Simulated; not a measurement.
# Run report: BaTiO₃, single-point calculation

The run: single-point calculation of BaTiO₃ (Amm2, 5 atoms in the cell). Method and program: DFT PBE, scalar-relativistic, plane waves, PAW, no spin polarisation.

The structure derives from an entry of the Crystallography Open Database. Figures and captions count atoms from 1; the log counts them from 0 in places.

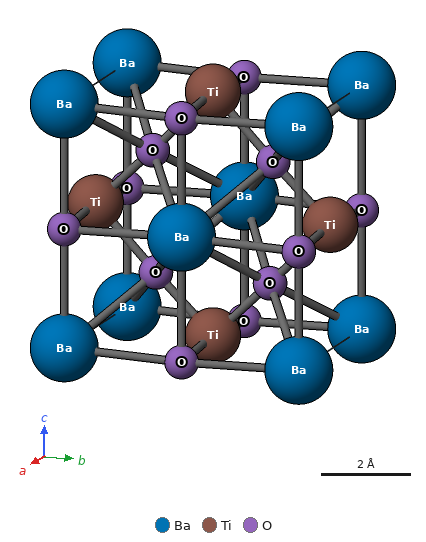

**Figure 1.** The structure as given in the input (ball-and-stick view of the cell 2 times as large as that of the calculation, set on its symmetry axes, seen slightly off an axis).

**Summary**

```csv
quantity,value
outcome,converged
space group (tolerance 0.01 Å),Amm2 (38)
electrons treated,40
free energy,−10159.5578 eV
Fermi energy,11.210 eV
gap on the k-point mesh,1.90 eV
pressure,2.34 GPa
largest force (length of the vector),0.296 eV/Å
hardware,"2 threads of Intel Xeon @ 2.50GHz (Skylake/Cascade Lake), 12 GiB of memory available, shared host"
wall time,3 s (CPU time 5.5 s)
peak memory,0.44 GiB
```

**The input**
```yaml
crystal:
  lattice:
    - [3.9855, 0.0, 0.0]
    - [0.0, 2.8369, 2.84515]
    - [0.0, -2.8369, 2.84515]
  atoms:
    - { symbol: Ba, position: [0.0, 0.0, 0.0] }
    - { symbol: Ti, position: [0.5, 0.5124, 0.5124] }
    - { symbol: O, position: [0.0, 0.4874, 0.4874] }
    - { symbol: O, position: [0.5, 0.50524, 0.99184] }
    - { symbol: O, position: [0.5, 0.99184, 0.50524] }
basis:
  ecutwfc: 420
kpoints:
  mp_grid: { grid: [4, 4, 4] }
hamiltonian:
  xc: pbe
scf:
  occupations: { method: gaussian, width: 0.1 }
output:
  forces: true
  stress: true
  eigenvalues: true
```

Launch command:
```bash
dft run input.yaml --threads 2 --pin off --max-ram 5120MiB --backend cpu --events-out ev --progress --plain --runs-dir out
```

**What the program printed**
```
Engine: dft, x86_64-unknown-linux-gnu
Pseudopotentials: kind: paw
Pseudopotential: Ba, paw, valence charge 10, recommended cutoff 420 eV (normal), Ba.paw
Pseudopotential: Ti, paw, valence charge 12, recommended cutoff 420 eV (normal), Ti.paw
Pseudopotential: O, paw, valence charge 6, recommended cutoff 420 eV (normal), O.paw
Functional definition: PBE
  parameter kappa = 0.804
  parameter beta = 0.06672455060314922
  exchange = pbe_x(kappa = kappa, mu = beta*pi^2/3)
  correlation = pbe_c(beta = beta)
Crystal: 5 atoms, lattice volume = 64.337 Å³
Basis set: ecut = 420 eV, 1249 PW (Γ), exchange–correlation on 54×54×54 points (8 copies of the dense FFT grid, shifted against one another)
Bands: 25, of which v1, the nominal top of the filled ones, is band 20 counted from 1 (19 counted from 0)
Symmetry: 4 space group operations
Space group: Amm2 (ITA 38), of the structure as read, at distance tolerance 4.0e-5 Å
k-points: 21 of 64 (time reversal used)
Non-local potential: Ba, projectors of the file, l = 0: 3, l = 1: 2, l = 2: 2, l = 3: 2
Non-local potential: Ti, projectors of the file, l = 0: 3, l = 1: 2, l = 2: 3, l = 3: 1
Non-local potential: O, projectors of the file, l = 0: 2, l = 1: 2, l = 2: 1
PAW form: soft (Blöchl's): semilocal exchange-correlation on the pseudo side does not see the compensation charge
PAW one-centre angular grid: Ba, 194 points (default); XC on 64 Gauss nodes
PAW one-centre angular grid: Ti, 590 points (default); XC on 64 Gauss nodes
PAW one-centre angular grid: O, 110 points (default); XC on 64 Gauss nodes
Initial density: superposition of atomic densities (neutral atoms: chi_scale 0, normalization atom), corrected by the library's trained network
Initial wavefunctions: pseudopotential atomic-orbital guess
Functional: x = pbe(κ = 0.804, μ = 0.2195149727645171), c = pbe(β = 0.06672455060314922)
SCF iter   1: F=—  HF=-10159.557799 eV  |F-HF|=—  |Δ(HF+E_count)|=         —  Δρ=1.31e-3  dr2=5.05e-4  ethr=1.77e-3  ⟨swp⟩=5.9  Hψ=2561  notcnv=0
preconditioner: auto → Resta (q_TF=auto, 2.521 Å⁻¹)  ε∞=5.9  [insulator: Δε(μ)=1.895 eV  Ē_g=11.881 eV  σ=0.100 eV  W_gap=1.00  n_scr=18 (ndim 8)  ℏωp=26.2 eV  f_vac=0.000  D(μ)=0.00/eV (n_scr^D=0)  ε∞_Penn≈5.9]
SCF iter   2: F=—  HF=-10159.558146 eV  |F-HF|=—  |Δ(HF+E_count)|=   3.46e-4  Δρ=6.39e-4  dr2=1.19e-4  ethr=1.26e-6  ⟨swp⟩=2.0  Hψ=1083  notcnv=0
SCF iter   3: F=—  HF=-10159.558309 eV  |F-HF|=—  |Δ(HF+E_count)|=   1.63e-4  Δρ=1.03e-4  dr2=9.62e-6  ethr=2.97e-7  ⟨swp⟩=2.6  Hψ=866  notcnv=0
SCF iter   4: F=—  HF=-10159.557753 eV  |F-HF|=—  |Δ(HF+E_count)|=   5.56e-4  Δρ=5.44e-5  dr2=2.53e-6  ethr=2.41e-8  ⟨swp⟩=2.0  Hψ=911  notcnv=0
SCF iter   5: F=—  HF=-10159.557753 eV  |F-HF|=—  |Δ(HF+E_count)|=   8.93e-8  Δρ=1.58e-5  dr2=1.20e-7  ethr=6.31e-9  ⟨swp⟩=2.8  Hψ=930  notcnv=0
SCF iter   6: F=-10159.557753 eV  HF=-10159.557753 eV  |F-HF|=1.33e-9  |Δ(HF+E_count)|=   2.77e-8  Δρ=5.22e-6  dr2=7.20e-9  ethr=2.50e-10  ⟨swp⟩=8.5  Hψ=2408  notcnv=0
SCF 1 converged in 6 iterations: F = -10159.557753 eV  dr2 = 7.20e-9
  greatest PAW one-centre occupation: 0.999 electrons in one spin orbital (limit 2), on the Ti atom at site 1 (counted from 0), in its partial waves of l = 0
```

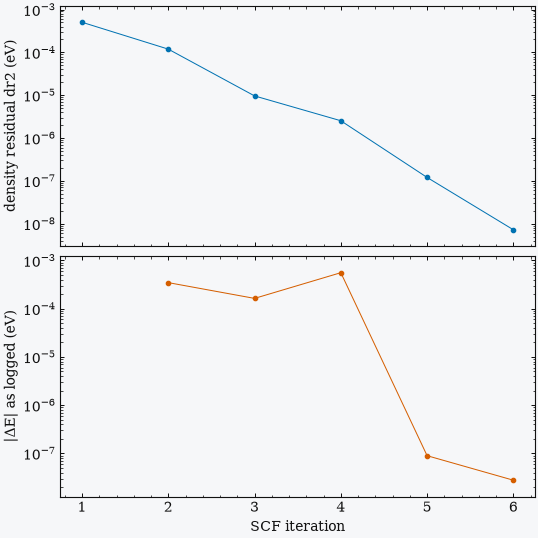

**Figure 2.** Convergence of the self-consistent field: density residual dr2 and size of the energy change against the SCF iteration. The residual falls at every step.

```
SCF converged after 6 iterations
Free energy (F): -10159.557753 eV
Harris-Foulkes:  -10159.557753 eV  (|F-HF|=1.33e-9)
Internal energy: -10159.557753 eV  (E = F + TS)
E sigma→0 (E₀):  -10159.557753 eV
Fermi energy:    11.209979 eV
--- Per-component energies (eV) ---
  E_band       = -141.804116
  E_kinetic    = 970.114669
  E_local      = -2103.486692  (includes V_loc(G=0)·N_el)
  E_nonlocal   = 203.538469
  E_hartree    = 821.575148
  E_xc         = -491.517017
  E_vxc        = -546.204408  (∫ρ·V_xc dr)
  E_paw        = -6744.532814  (= ΣΔE_a)
  E_vpaw       = -308.925861  (= ΣTr[D̂ρ^β])
  E_aug_tail   = 0.007412  (compensation charges beyond the density's cutoff)
  E_ewald      = -2815.256928
  E_smearing   = -0.000000  (= −TS)
  E_closure    = 0.000000  (closes the sum)
  Σ components = -10159.557753   (vs F -10159.557753, Δ=0.00e0)
--- Forces (eV/Å), atoms counted from 1 ---
  atom   1  Ba    -0.00000000     0.00000000     0.15875695
  atom   2  Ti    -0.00000000     0.00000000     0.26236364
  atom   3  O     -0.00000000     0.00000000     0.17141098
  atom   4  O     -0.00000000     0.00440813    -0.29627098
  atom   5  O     -0.00000000    -0.00440813    -0.29627098
  max |Σ_I F_I| component: 1.04e-5 eV/Å
--- Stress (GPa, compression-positive) ---
        2.416481       0.000000       0.000000
        0.000000       2.625781      -0.000000
        0.000000      -0.000000       1.966989
  P = ⅓ Tr σ = 2.3364 GPa (23.364 kbar)
--- Band table (eV; the first three rows and the last of 21) ---
  k-point 0: bands = ["-46.2323", "-22.4694", "-22.4669", "-22.4526", "-14.3934", "-6.5744", "-5.9121", "-5.9000", "0.4052", "0.4109", "0.4277", "8.0001", "8.0003", "8.0033", "9.0414", "9.0976", "9.1497", "9.9422", "10.0451", "10.0896", "12.1615", "12.2233", "12.3800", "14.3283", "14.3706"]
  k-point 1: bands = ["-46.2319", "-22.4930", "-22.4671", "-22.4516", "-14.3354", "-6.6480", "-5.8922", "-5.8120", "0.4867", "0.5089", "0.6205", "7.1424", "7.8194", "7.8194", "8.5270", "8.6593", "8.8383", "9.0557", "9.6866", "9.7866", "12.3172", "13.0787", "13.1324", "14.3590", "15.5033"]
  k-point 2: bands = ["-46.2315", "-22.5176", "-22.4661", "-22.4506", "-14.2757", "-6.8015", "-5.8722", "-5.6185", "0.5704", "0.5944", "0.8281", "6.3275", "7.5412", "7.5440", "8.2029", "8.3876", "8.4398", "8.6134", "9.4780", "9.5547", "12.3807", "13.8279", "13.8550", "14.3558", "16.2810"]
  k-point 20: bands = ["-46.2298", "-22.5128", "-22.5105", "-22.5006", "-14.1305", "-5.6900", "-5.6816", "-5.6665", "-0.3218", "-0.2858", "-0.2786", "5.8463", "6.4953", "6.5156", "7.9055", "7.9215", "7.9315", "10.2113", "10.2472", "10.2577", "14.4543", "14.4956", "14.5069", "16.9707", "17.0304"]
```

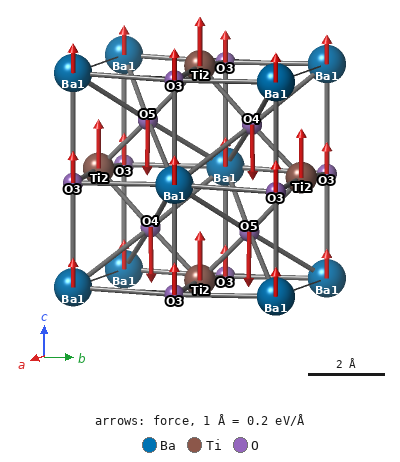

**Figure 3.** Forces on the atoms as red arrows (ball-and-stick view of the cell 2 times as large as that of the calculation, set on its symmetry axes, seen slightly off an axis; atoms are numbered from 1 in the order of the input). The largest act on O4, O5 (0.30 eV/Å); Ti2 (0.26 eV/Å); O3 (0.17 eV/Å); Ba1 (0.16 eV/Å). The geometry is not a stationary point of this energy.

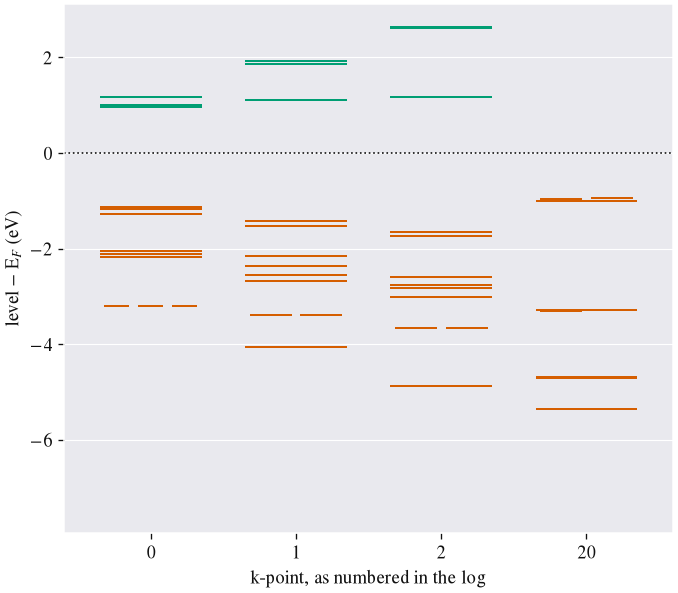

**Figure 4.** Kohn–Sham levels near the Fermi level (dotted) at the few k-points that the log prints; levels within 0.02 eV of each other stand side by side. Among these points the highest filled and lowest empty levels are 1.90 eV apart, which is the gap on the mesh.
